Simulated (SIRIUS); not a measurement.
System: TiAu, space group Pmma (No. 51).

Structure:
```xyz
4
Lattice="4.6151 0.0000 0.0000 0.0000 2.9552 0.0000 0.0000 0.0000 4.9475" Properties=species:S:1:pos:R:3 pbc="T T T"
Au    3.4613    1.4776    3.3440
Au    1.1538    1.4776    1.6035
Ti    3.4613    0.0000    0.8896
Ti    1.1538    0.0000    4.0579
```

Computed with SIRIUS 7.12.0: all-electron LAPW DFT, no spin polarisation; energies at scaled volumes of the given cell, shape and fractions fixed, counted from the fit's minimum, third-order Birch-Murnaghan fit. Level: PBEsol.

```
         setting                                                             value
          k mesh                                                             6×9×6
     occupations                                                       Fermi–Dirac
  smearing width                                                           0.05 eV
      potentials                                              all electron FP LAPW
program settings  basis apw+lo standard, gk cutoff 3.7 1/bohr, pw cutoff 20 1/bohr
```

Describe the result: the energy against volume. The volume takes the values 15.86, 16.19, 16.53, 16.87, 17.21, 17.54, 17.88 Å³/atom.

A third-order Birch–Murnaghan fit gives V0 = 16.22 Å³/atom, B0 = 166 GPa and B′ = 4.9. The energy is 4.39 meV/atom at volume 15.86 Å³/atom and 73.02 meV/atom at 17.88 Å³/atom; the lowest computed point is at volume 16.19 Å³/atom (0.02 meV/atom).

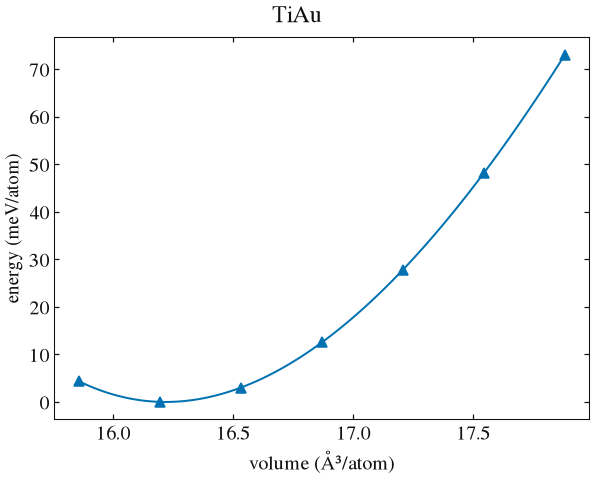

Caveats: spin-orbit coupling left out, heavy elements; shape and atomic fractions are frozen while scaling, which makes layered, chain and framework solids too stiff.

Cost: the PBEsol equation of state behind this (4 atoms in its input) took 41 min of wall time on 2 threads of AMD EPYC 7R43 (Zen 3). The host was shared with other jobs.
